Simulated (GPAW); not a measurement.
# Near-edge structure at the Ni K edge of YNiC2 (Amm2), part 3 of 3

Aim: the near-edge shape at the Ni K edge of YNiC2 (Amm2), and what the core hole does to it.

GPAW 26.7.0; X-ray absorption from dipole matrix elements to empty bands, plane-wave PAW LDA.

So far. Step 5 (Spectrum with XCH, Ni atom 2): The total-energy difference is 8312.65 eV. Step 6 (Spectrum with HCH, Ni atom 2): The scaled spectrum changes by 7 % r.m.s. The highest intensity below 24 eV goes from 16.2 eV (1.76) to 16.5 eV (1.81).

### 8. Spectrum with XCH, Ni atom 2

A smaller cell brings the holes closer; here they are 3.6 Å apart.

Changed against the first core-hole run: supercell atoms from 16 to 4; the field's mesh follows (3×3×3 to 5×5×5).

xas.py

```python
import numpy as np
from ase import Atoms
from ase.parallel import parprint, paropen
from gpaw import GPAW, PW, FermiDirac, Mixer, MixerDif, setup_paths
from gpaw.test import gen
setup_paths.insert(0, '.')
gen('Ni', name='fch1s', xcname='LDA', corehole=(1, 0, 1), write_xml=True)
from gpaw.mpi import world
world.barrier()

atoms = Atoms('YNiC2',
    cell=[[3.61051776, 0, 0],
     [0, 2.24279581, 2.99123466],
     [0, -2.24279581, 2.99123466]],
    scaled_positions=[[0, 0.00313647, 0.00313647],
     [0.5, 0.61343209, 0.61343209],
     [0.5, 0.15059106, 0.45584038],
     [0.5, 0.45584038, 0.15059106]],
    magmoms=[0.0, 2.0, 0.0, 0.0],
    pbc=True)
atoms.calc = calc = GPAW(legacy_gpaw=True, mode=PW(430), xc='LDA', setups={1: 'fch1s'},
    kpts={'size': (5, 5, 5), 'gamma': True}, occupations=FermiDirac(0.1),
    charge=-1, mixer=MixerDif(0.05, 8, 50), maxiter=150,
    convergence={'density': 0.0001}, txt='scf.txt')
energy = atoms.get_potential_energy() + calc.get_reference_energy()
ef = calc.get_fermi_level()
out = dict(energy=energy, fermi=ef, forces=atoms.get_forces().tolist(), magmoms=atoms.get_magnetic_moments().tolist())
parprint(f'all-electron energy {energy:.4f} eV, Fermi level {ef:.4f} eV')
ev = np.array([[calc.get_eigenvalues(k, s) for k in range(len(calc.get_ibz_k_points()))] for s in range(calc.get_number_of_spins())])
out['homo'], out['lumo'], out['counts'] = ev[ev < ef].max(), ev[ev > ef].min(), sorted(set((ev < ef).sum((0, 2)).tolist()))
out['filled'] = (ev[:, 0] < ef).sum(1).tolist()

from ase.units import Ha
from gpaw.xas import dipole_matrix_elements
nb = int(calc.get_number_of_electrons() / 2) + 42
top = nb
nscf = calc.fixed_density(kpts={'size': (5, 5, 5), 'gamma': True},
    convergence={'eigenstates': 1.0}, txt='nscf.txt')
nscf.diagonalize_full_hamiltonian(nbands=nb)
cell = atoms.cell.array
ops = [cell.T @ U.T @ np.linalg.inv(cell.T) for U in nscf.wfs.kd.symmetry.op_scc]
E = np.arange(-6, 34, 0.1)
fwhm = np.interp(E, [4, 25], [1.44, 3.5])
Y, X, zero, highest = 0, 0, 1e9, 1e9
for spin in range(nscf.get_number_of_spins()):
    wfs = nscf.wfs
    A = dipole_matrix_elements(wfs.setups[1])
    eps = np.zeros((wfs.kd.nibzkpts, nb))
    d = np.zeros((3, A.shape[1], wfs.kd.nibzkpts, nb), complex)
    for kpt in wfs.kpt_u:
        if kpt.s == spin and 1 in kpt.P_ani:
            eps[kpt.k] = kpt.eps_n * Ha
            d[:, :, kpt.k] = (kpt.weight * wfs.nspins / 2) ** 0.5 * np.inner(A, kpt.P_ani[1])
    world.sum(eps)
    world.sum(d)
    T = np.einsum('amkn,bmkn->abkn', d, d.conj()).real
    T = sum(np.einsum('ai,ijkn,bj->abkn', R, T, R) for R in ops) / len(ops)
    empty = eps > ef
    zero, highest = min(zero, eps[empty].min()), min(highest, eps[:, top - 1].min())
    lines = [(eps, T, empty)] if spin == 0 else lines + [(eps, T, empty)]
for eps, T, empty in lines:
    f = np.einsum('aakn->akn', T).reshape(3, -1)
    x = eps.ravel() - zero
    w = np.interp(x, E, fwhm) / 2.35482
    g = np.exp(-0.5 * ((E[:, None] - x) / w) ** 2) / (w * (2 * np.pi) ** 0.5)
    Y = Y + (f * empty.ravel()) @ g.T
    X = X + (f * ~empty.ravel()) @ g.T
out.update(E=E.round(2).tolist(), xas=Y.tolist(), xes=X.tolist(), zero=zero, valid=highest - zero, nk=len(eps), nb=nb)
for i in range(0, len(E), 10):
    parprint(f'{E[i]:7.2f}', *(f'{v:10.3e}' for v in Y[:, i]))
import json
with paropen('out.json', 'w') as f:
    json.dump(out, f)
```

On the command line:

```
> OMP_NUM_THREADS=1 mpirun -n 2 gpaw python xas.py
```

Numbers of over 12 decimals in the logs are rounded to 6 here.

The program printed:

```text
Input parameters:
  charge: -1
  convergence: {density: 0.0001}
  kpts: {gamma: True,
         size: (5, 5, 5)}
  maxiter: 150
  mixer: {backend: pulay,
          beta: 0.05,
          method: difference,
          nmaxold: 8,
          weight: 50}
  mode: {ecut: 430.0,
         name: pw}
  occupations: {fixmagmom: False,
                name: fermi-dirac,
                width: 0.1}
  setups: {1: fch1s}

[...]
4s:      -0.570148    -0.570533
3p:      -3.433483    -3.434132
3d:      -0.952222    -0.952912
*f:                   -0.019534
-------------------------------
all-electron energy -127048.9296 eV, Fermi level 9.6040 eV
  -6.00  1.142e-29  6.319e-31  5.049e-31
  -5.00  3.866e-23  2.871e-24  1.581e-24
  -4.00  9.134e-18  9.370e-19  3.992e-19
  -3.00  1.518e-13  2.243e-14  8.422e-15
[...]
32.00  3.198e-07  4.823e-07  3.497e-07
  33.00  2.873e-07  4.801e-07  3.156e-07
[key lines of the parts left out:]
Converged after 18 iterations.
Dipole moment: (-0.000000, -0.000000, -3.458567) |e|*Ang
Free energy:    -79.245104
Fermi level: 9.60405
```

Wall time 2.6 min (2 MPI ranks of Arm Neoverse N1, shared host); peak memory 0.36 GiB; 5.2 min of CPU time.

These settings depart from the first run's and aren't meant as converged.

Against the first run the r.m.s. difference is 6 %. The highest intensity below 24 eV goes from 16.2 eV (1.76) to 15.6 eV (1.79).

| E (eV) | first run | this run |
| --- | --- | --- |
| -2.0 | 0.00 | 0.00 |
| -0.5 | 0.09 | 0.11 |
| 1.0 | 0.37 | 0.37 |
| 2.5 | 0.35 | 0.31 |
| 4.0 | 0.37 | 0.45 |
| 5.5 | 0.63 | 0.60 |
| 7.0 | 0.43 | 0.42 |
| 8.5 | 0.75 | 0.88 |
| 10.0 | 1.27 | 1.31 |
| 11.5 | 1.52 | 1.39 |
| 13.0 | 1.43 | 1.33 |
| 14.5 | 1.44 | 1.57 |
| 16.0 | 1.76 | 1.76 |
| 17.5 | 1.50 | 1.39 |
| 19.0 | 1.27 | 1.30 |
| 20.5 | 1.28 | 1.27 |
| 22.0 | 1.34 | 1.33 |
| 23.5 | 1.41 | 1.44 |
| 25.0 | 1.41 | 1.36 |
| 26.5 | 1.32 | 1.25 |
| 28.0 | 1.21 | 1.18 |
| 29.5 | 1.17 | 1.20 |
| 31.0 | 1.22 | 1.25 |

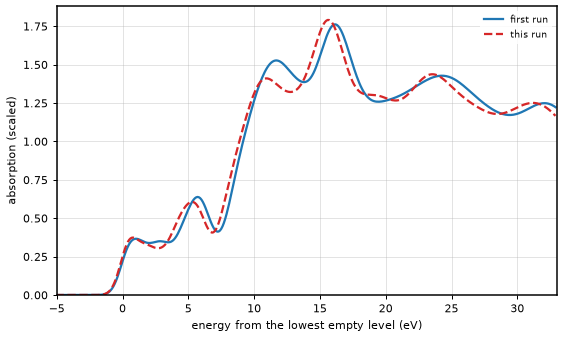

This run beside the first core-hole run.

### 9. Supercell without a hole, the energy reference

The cell and mesh change for the next run, so it gets a reference energy of its own.

scf.py

```python
import numpy as np
from ase import Atoms
from ase.parallel import parprint, paropen
from gpaw import GPAW, PW, FermiDirac, Mixer, MixerDif, setup_paths
from gpaw.test import gen
setup_paths.insert(0, '.')
gen('Ni', name='nch1s', xcname='LDA', corehole=(1, 0, 0), write_xml=True)
from gpaw.mpi import world
world.barrier()

atoms = Atoms('Y4Ni4C8',
    cell=[[-3.61051776, 4.48559162, 0],
     [3.61051776, 4.48559162, 0],
     [0, 0, -5.98246932]],
    scaled_positions=[[0, 0, 0.99686353],
     [0.25, 0.25, 0.49686353],
     [0.5, 0.5, 0.99686353],
     [0.75, 0.75, 0.49686353],
     [0.75, 0.25, 0.38656791],
     [0, 0.5, 0.88656791],
     [0.25, 0.75, 0.38656791],
     [0.5, 0, 0.88656791],
     [0.67368767, 0.17368767, 0.69678428],
     [0.92368767, 0.42368767, 0.19678428],
     [0.17368767, 0.67368767, 0.69678428],
     [0.42368767, 0.92368767, 0.19678428],
     [0.82631233, 0.32631233, 0.69678428],
     [0.07631233, 0.57631233, 0.19678428],
     [0.32631233, 0.82631233, 0.69678428],
     [0.57631233, 0.07631233, 0.19678428]],
    magmoms=[0.0, 0.0, 0.0, 0.0, 2.0, 2.0, 2.0, 2.0, 0.0, 0.0, 0.0, 0.0, 0.0, 0.0, 0.0, 0.0],
    pbc=True)
atoms.calc = calc = GPAW(legacy_gpaw=True, mode=PW(430), xc='LDA', setups={4: 'nch1s'},
    kpts={'size': (1, 1, 1), 'gamma': True}, occupations=FermiDirac(0.1),
    charge=0, mixer=MixerDif(0.05, 8, 50), maxiter=150,
    convergence={'density': 0.0001}, txt='scf.txt')
energy = atoms.get_potential_energy() + calc.get_reference_energy()
ef = calc.get_fermi_level()
out = dict(energy=energy, fermi=ef, forces=atoms.get_forces().tolist(), magmoms=atoms.get_magnetic_moments().tolist())
parprint(f'all-electron energy {energy:.4f} eV, Fermi level {ef:.4f} eV')
ev = np.array([[calc.get_eigenvalues(k, s) for k in range(len(calc.get_ibz_k_points()))] for s in range(calc.get_number_of_spins())])
out['homo'], out['lumo'], out['counts'] = ev[ev < ef].max(), ev[ev > ef].min(), sorted(set((ev < ef).sum((0, 2)).tolist()))
out['filled'] = (ev[:, 0] < ef).sum(1).tolist()
import json
with paropen('out.json', 'w') as f:
    json.dump(out, f)
```

On the command line:

```
> OMP_NUM_THREADS=1 mpirun -n 2 gpaw python scf.py
```

The program printed:

```text
Input parameters:
  convergence: {density: 0.0001}
  kpts: {gamma: True,
         size: (1, 1, 1)}
  maxiter: 150
  mixer: {backend: pulay,
          beta: 0.05,
          method: difference,
          nmaxold: 8,
          weight: 50}
  mode: {ecut: 430.0,
         name: pw}
  occupations: {fixmagmom: False,
                name: fermi-dirac,
                width: 0.1}
  setups: {4: nch1s}

Initialize ...

[...]
*s    :     0.784720
3p(6) :    -2.618967     0.052480
4p(0) :    -0.049170     1.003908
3d(8) :    -0.335915     0.225674
*d    :     0.664085
--------------------------------

Diagonalizing with gridspacing h=0.050

state   all-electron     PAW
-------------------------------
4s:      -0.215280    -0.215531
3p:      -2.618967    -2.619713
3d:      -0.335915    -0.336667
*f:                    0.071842
-------------------------------
all-electron energy -541447.2927 eV, Fermi level 9.0290 eV
[key lines of the parts left out:]
Converged after 19 iterations.
Dipole moment: (0.000000, -0.000000, -7.751886) |e|*Ang
Free energy:   -142.949255
Fermi level: 9.02901
```

The job ended after 30 s (2 MPI ranks; peak memory 0.28 GiB; 60 s of CPU time).

The run finished; it serves as a test, and its numbers are not taken as the result.

### 10. Spectrum with XCH, Ni atom 2

Another set-up is tried: k mesh of the field to 1×1×1.

Edit xas.py of step 8 so:

```diff
@@ -10,14 +10,26 @@
 
-atoms = Atoms('YNiC2',
-    cell=[[3.61051776, 0, 0],
-     [0, 2.24279581, 2.99123466],
-     [0, -2.24279581, 2.99123466]],
-    scaled_positions=[[0, 0.00313647, 0.00313647],
-     [0.5, 0.61343209, 0.61343209],
-     [0.5, 0.15059106, 0.45584038],
-     [0.5, 0.45584038, 0.15059106]],
-    magmoms=[0.0, 2.0, 0.0, 0.0],
+atoms = Atoms('Y4Ni4C8',
+    cell=[[-3.61051776, 4.48559162, 0],
+     [3.61051776, 4.48559162, 0],
+     [0, 0, -5.98246932]],
+    scaled_positions=[[0, 0, 0.99686353],
+     [0.25, 0.25, 0.49686353],
+     [0.5, 0.5, 0.99686353],
+     [0.75, 0.75, 0.49686353],
+     [0.75, 0.25, 0.38656791],
+     [0, 0.5, 0.88656791],
+     [0.25, 0.75, 0.38656791],
+     [0.5, 0, 0.88656791],
+     [0.67368767, 0.17368767, 0.69678428],
+     [0.92368767, 0.42368767, 0.19678428],
+     [0.17368767, 0.67368767, 0.69678428],
+     [0.42368767, 0.92368767, 0.19678428],
+     [0.82631233, 0.32631233, 0.69678428],
+     [0.07631233, 0.57631233, 0.19678428],
+     [0.32631233, 0.82631233, 0.69678428],
+     [0.57631233, 0.07631233, 0.19678428]],
+    magmoms=[0.0, 0.0, 0.0, 0.0, 2.0, 2.0, 2.0, 2.0, 0.0, 0.0, 0.0, 0.0, 0.0, 0.0, 0.0, 0.0],
     pbc=True)
-atoms.calc = calc = GPAW(legacy_gpaw=True, mode=PW(430), xc='LDA', setups={1: 'fch1s'},
-    kpts={'size': (5, 5, 5), 'gamma': True}, occupations=FermiDirac(0.1),
+atoms.calc = calc = GPAW(legacy_gpaw=True, mode=PW(430), xc='LDA', setups={4: 'fch1s'},
+    kpts={'size': (1, 1, 1), 'gamma': True}, occupations=FermiDirac(0.1),
     charge=-1, mixer=MixerDif(0.05, 8, 50), maxiter=150,
@@ -34,7 +46,6 @@
 from gpaw.xas import dipole_matrix_elements
-nb = int(calc.get_number_of_electrons() / 2) + 42
-top = nb
-nscf = calc.fixed_density(kpts={'size': (5, 5, 5), 'gamma': True},
-    convergence={'eigenstates': 1.0}, txt='nscf.txt')
-nscf.diagonalize_full_hamiltonian(nbands=nb)
+nb = int(calc.get_number_of_electrons() / 2) + 158
+top, nb = nb, nb + 8 + nb // 12
+nscf = calc.fixed_density(kpts={'size': (3, 3, 3), 'gamma': True}, nbands=nb,
+    convergence={'bands': top, 'eigenstates': 1e-5}, maxiter=60, txt='nscf.txt')
 cell = atoms.cell.array
@@ -46,3 +57,3 @@
     wfs = nscf.wfs
-    A = dipole_matrix_elements(wfs.setups[1])
+    A = dipole_matrix_elements(wfs.setups[4])
     eps = np.zeros((wfs.kd.nibzkpts, nb))
@@ -50,5 +61,5 @@
     for kpt in wfs.kpt_u:
-        if kpt.s == spin and 1 in kpt.P_ani:
+        if kpt.s == spin and 4 in kpt.P_ani:
             eps[kpt.k] = kpt.eps_n * Ha
-            d[:, :, kpt.k] = (kpt.weight * wfs.nspins / 2) ** 0.5 * np.inner(A, kpt.P_ani[1])
+            d[:, :, kpt.k] = (kpt.weight * wfs.nspins / 2) ** 0.5 * np.inner(A, kpt.P_ani[4])
     world.sum(eps)
```

On the command line:

```
> OMP_NUM_THREADS=1 mpirun -n 2 gpaw python xas.py
```

The program printed:

```text
Input parameters:
  charge: -1
  convergence: {density: 0.0001}
  kpts: {gamma: True,
         size: (1, 1, 1)}
  maxiter: 150
  mixer: {backend: pulay,
          beta: 0.05,
          method: difference,
          nmaxold: 8,
          weight: 50}
  mode: {ecut: 430.0,
         name: pw}
  occupations: {fixmagmom: False,
                name: fermi-dirac,
                width: 0.1}
  setups: {4: fch1s}

[...]
4s:      -0.570148    -0.570533
3p:      -3.433483    -3.434132
3d:      -0.952222    -0.952912
*f:                   -0.019534
-------------------------------
all-electron energy -533134.3530 eV, Fermi level 9.4231 eV
  -6.00  3.495e-29  1.208e-29  1.640e-30
  -5.00  9.864e-23  3.192e-23  5.386e-24
  -4.00  1.953e-17  6.016e-18  1.279e-18
  -3.00  2.742e-13  8.226e-14  2.216e-14
[...]
32.00  3.383e-07  4.848e-07  3.289e-07
  33.00  3.017e-07  4.917e-07  3.135e-07
[key lines of the parts left out:]
Converged after 21 iterations.
Dipole moment: (-0.164975, -0.000000, -7.736384) |e|*Ang
Free energy:   -186.503477
Fermi level: 9.42308
```

Wall time 8.6 min (2 MPI ranks); peak memory 0.66 GiB; 17 min of CPU time.

The run finished. A setting was moved off its sound value on purpose, so it serves as a test and not as the result.

The fault put into the input: the field is made at the zone centre alone.

Against the first run the r.m.s. difference is 3 %. The highest intensity below 24 eV goes from 16.2 eV (1.76) to 15.9 eV (1.74).

| E (eV) | first run | this run |
| --- | --- | --- |
| -2.0 | 0.00 | 0.00 |
| -0.5 | 0.09 | 0.12 |
| 1.0 | 0.37 | 0.34 |
| 2.5 | 0.35 | 0.34 |
| 4.0 | 0.37 | 0.40 |
| 5.5 | 0.63 | 0.64 |
| 7.0 | 0.43 | 0.41 |
| 8.5 | 0.75 | 0.84 |
| 10.0 | 1.27 | 1.32 |
| 11.5 | 1.52 | 1.51 |
| 13.0 | 1.43 | 1.40 |
| 14.5 | 1.44 | 1.47 |
| 16.0 | 1.76 | 1.74 |
| 17.5 | 1.50 | 1.42 |
| 19.0 | 1.27 | 1.24 |
| 20.5 | 1.28 | 1.26 |
| 22.0 | 1.34 | 1.33 |
| 23.5 | 1.41 | 1.40 |
| 25.0 | 1.41 | 1.39 |
| 26.5 | 1.32 | 1.29 |
| 28.0 | 1.21 | 1.19 |
| 29.5 | 1.17 | 1.16 |
| 31.0 | 1.22 | 1.21 |

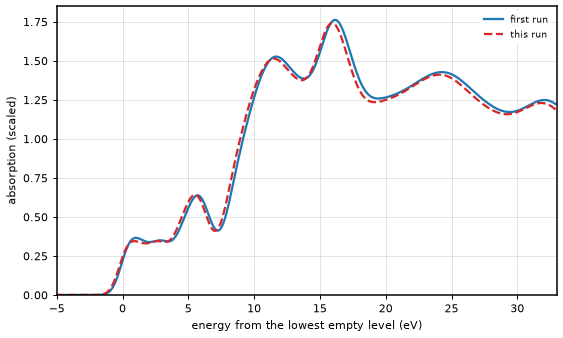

This run beside the first core-hole run.

### 11. With and without the hole

Both curves are counted from their own zero, so only the shift of weight within the empty states shows.

| E (eV) | no hole | XCH |
| --- | --- | --- |
| -2.0 | 0.00 | 0.00 |
| -1.0 | 0.03 | 0.02 |
| 0.0 | 0.25 | 0.22 |
| 1.0 | 0.40 | 0.37 |
| 2.0 | 0.38 | 0.34 |
| 3.0 | 0.34 | 0.35 |
| 4.0 | 0.35 | 0.37 |
| 5.0 | 0.50 | 0.56 |
| 6.0 | 0.61 | 0.62 |
| 7.0 | 0.42 | 0.43 |
| 8.0 | 0.44 | 0.56 |
| 9.0 | 0.82 | 0.94 |
| 10.0 | 1.15 | 1.27 |
| 11.0 | 1.42 | 1.48 |
| 12.0 | 1.49 | 1.52 |
| 13.0 | 1.41 | 1.43 |
| 14.0 | 1.40 | 1.39 |
| 15.0 | 1.53 | 1.56 |
| 16.0 | 1.77 | 1.76 |
| 17.0 | 1.75 | 1.64 |
| 18.0 | 1.52 | 1.38 |
| 19.0 | 1.43 | 1.27 |
| 20.0 | 1.42 | 1.27 |
| 21.0 | 1.39 | 1.30 |
| 22.0 | 1.41 | 1.34 |
| 23.0 | 1.51 | 1.39 |
| 24.0 | 1.60 | 1.43 |
| 25.0 | 1.59 | 1.41 |
| 26.0 | 1.53 | 1.36 |
| 27.0 | 1.46 | 1.28 |
| 28.0 | 1.40 | 1.21 |
| 29.0 | 1.36 | 1.18 |
| 30.0 | 1.38 | 1.18 |
| 31.0 | 1.42 | 1.22 |
| 32.0 | 1.44 | 1.25 |

With each curve scaled to its own mean, the area from −2 to 6 eV with the hole is 2.5 against 2.6, and the centre of weight from −1 to 20 eV moves by -0.2 eV (first and strongest maxima below 20 eV: 1.3 eV (0.41), 5.9 eV (0.61), 11.7 eV (1.50) and 16.4 eV (1.81) without the hole, 5.7 eV (0.64), 11.7 eV (1.53) and 16.2 eV (1.76) with it), a small effect on these measures.

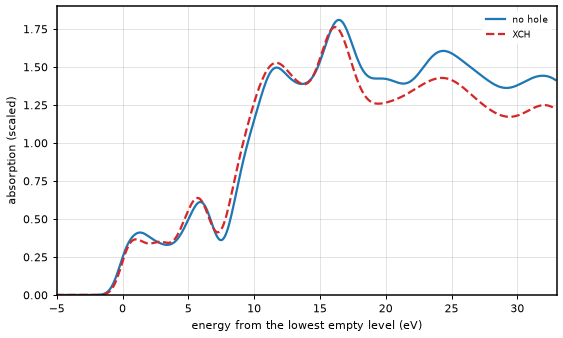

The Ni K edge with and without the core hole, each from its own zero; the highest intensity below 24 eV lies at 16.2 eV with the hole.

### 12. What came out

- absorber and edge: Ni K, atom 2 of the ground-state input (counted from 1)
- surroundings: 2 C at 1.93 Å and 2 C at 1.98 Å (4-fold, site symmetry mm2)
- highest intensity below 24 eV: 16.2 eV above the zero, height 1.76
- photon energy of the zero (spin-polarised hole, raw): 8312.7 eV (LDA puts this hole about 18 eV below PBE, itself good to a few eV)

What this shows: The Ni K edge of atom 2, with 2 C at 1.93 Å and 2 C at 1.98 Å (4-fold, site symmetry mm2), has its highest intensity of the first 24 eV at 16.2 eV above the zero, near 8329 eV in photon energy (LDA puts this hole about 18 eV below PBE, itself good to a few eV), 1.8 times the mean level of the first 20 eV (Gaussian full width 1.44 eV up to 4 eV, rising linearly to 3.5 eV at 25 eV). With each curve scaled to its own mean, the area from −2 to 6 eV with the hole is 2.5 against 2.6, and the centre of weight from −1 to 20 eV moves by -0.2 eV (first and strongest maxima below 20 eV: 1.3 eV (0.41), 5.9 eV (0.61), 11.7 eV (1.50) and 16.4 eV (1.81) without the hole, 5.7 eV (0.64), 11.7 eV (1.53) and 16.2 eV (1.76) with it), a small effect on these measures. Changing the core hole from full to half alters the shape by 7 % r.m.s., so the result is insensitive to this choice. A cell with holes 3.6 Å apart changes the curve by 6 % r.m.s. (4 % after the best shift). At the Ni K edge of atom 2 polarisation matters most near 9.7 eV, where the curves differ by 2.2 on this scale. The strongest dipole feature below the main edge lies at 5.7 eV (height 0.64); the site lacks an inversion centre, which allows local p–d mixing besides the mixing with the neighbours' empty states; the run doesn't separate the two. The hole lies in one spin channel, while the script sums the empty states of both and takes the lower zero; where the two channels are split, this blurs and shifts the curve. Quadrupole 1s→3d transitions, which feed the pre-edge, are not in the dipole spectrum. The starting moments shrank to 0.00 μB or less, so this is hardly a magnetic state. The holes are only 5.8 Å apart, so the shape is probably not converged with cell size; no larger cell was run here. The mesh is coarse (0.37 Å⁻¹ between points), so small maxima may be mesh ripples. Lifetime broadening is put in by hand, and intensities beyond about 20 eV depend on it and on the partial waves. The structure is a computed Materials Project entry and may be a hypothetical form.

[Banner, clock and machine lines of the logs are left out without a mark of their own.]

[Logs are printed without paths, hosts, clocks, repeated set-up lines and the standing remarks that a program may print on its own settings, such as how far it seeks lower states.]

[Hosts, paths, dates, database ids (printed as entryN), source tags and the programs' standing remarks are cut or masked in the printed files.]

[Lists of maxima count a maximum above −3 eV only where it reaches 4 % of the highest in the window and stands out from its surroundings by 2 % of it (1.5 % where it reaches 55 %); shoulders and weaker maxima are passed over, and of the rest the first, up to two pre-edge ones and the few strongest are named.]
